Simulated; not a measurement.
TbHg

```cif
data_structure
_symmetry_space_group_name_H-M 'P 1'
_symmetry_Int_Tables_number 1
_cell_length_a 3.4792
_cell_length_b 3.4792
_cell_length_c 3.4792
_cell_angle_alpha 90.000
_cell_angle_beta 90.000
_cell_angle_gamma 90.000
_cell_volume 42.12
loop_
_atom_site_label
_atom_site_type_symbol
_atom_site_fract_x
_atom_site_fract_y
_atom_site_fract_z
_atom_site_occupancy
Hg1 Hg 0.00000 0.00000 0.00000 1
Tb1 Tb 0.50000 0.50000 0.50000 1
```

Space group Pm-3m; computed pressure about 20 GPa in this cell; the SCF solution may not be the lowest one; no Hubbard U on the f states and no spin–orbit coupling; spin-polarised.

Theory: Kohn-Sham DFT of a periodic cell, r2SCAN, built-in PAW.

### Predict the valence pseudo-density, electron localisation function and spin density between the atoms.

Tb–Hg (3.01 Å): ρ is about 0.22 e/Å³ halfway; the ELF is about 0.20 at the midpoint; no shared electron pair shows on this line.
The spin density sits on Tb: +6.3 μB in one cell of 2 atoms: parallel moments, as they must be, since the calculation's own cell holds one magnetic site. The cell of the calculation (2 atoms) carries 6.6 μB of net spin moment.

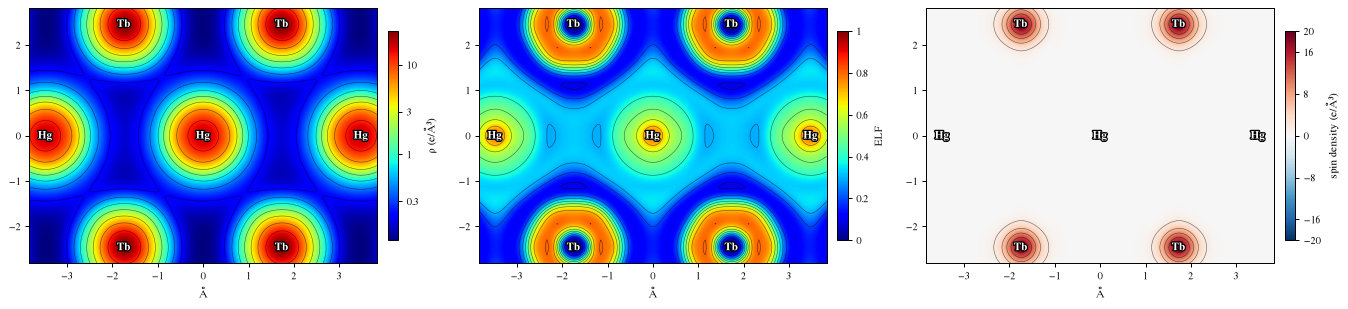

Computed valence pseudo-density, electron localisation function and spin density on the (011) plane of the conventional cell, in this order. 

The r2SCAN cell relaxation behind this (2 atoms in its input) took 29 s of wall time on 2 threads of Arm Neoverse V2, with a peak memory of 0.46 GiB. Command: `dft run input.yaml --threads 2 --pin off --max-ram 5632MiB --backend cpu --events-out ev --progress --plain --runs-dir out`. The host was shared, and the program was a development build.
